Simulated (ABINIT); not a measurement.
# WS₂: electron bands

Tungstenite (WS₂), trigonal, space group R3m (No. 160), with a = 3.158 Å and c = 18.490 Å. The bands below were computed with LDA in ABINIT (a plane-wave cutoff of 789 eV). Dots are the computed points. Zero is the top of the valence band.

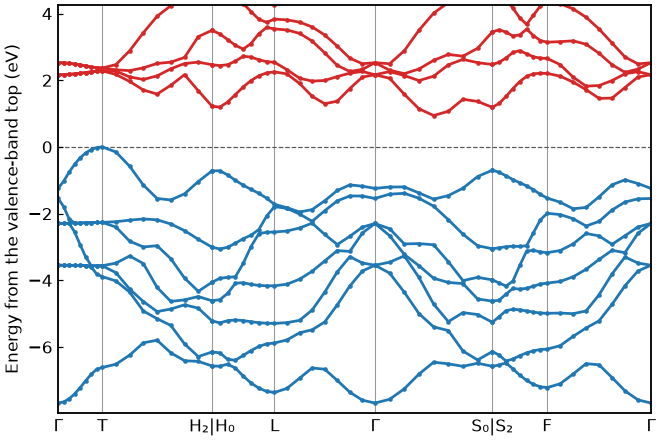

## Exercises

1. Where on the path does the valence band peak?
2. Where does the lowest empty state lie?
3. Is the gap on this path direct, and how large is it?

## Answers

1. At T.
2. Between Γ and S₀ (about 50 % of the way from Γ).
3. Indirect, 0.94 eV; the smallest vertical gap is 1.89 eV.

LDA as a rule gives too small a gap, so the measured one is probably larger. No spin–orbit coupling is included, which for W changes the bands noticeably.

Wall times in the study that this comes from, which may hold more runs than are used here (ABINIT, LDA, WS2, 3 atoms, cutoff 29 Ha), all on 4 MPI ranks of Arm Neoverse V1, shared host:

| run | k-mesh | wall time |
| --- | --- | --- |
| SCF | 8×8×8 | 85 s |
| bands | – | 32 s |

Each time is that of one step. Some steps read the files of earlier runs, which need not all be listed here.
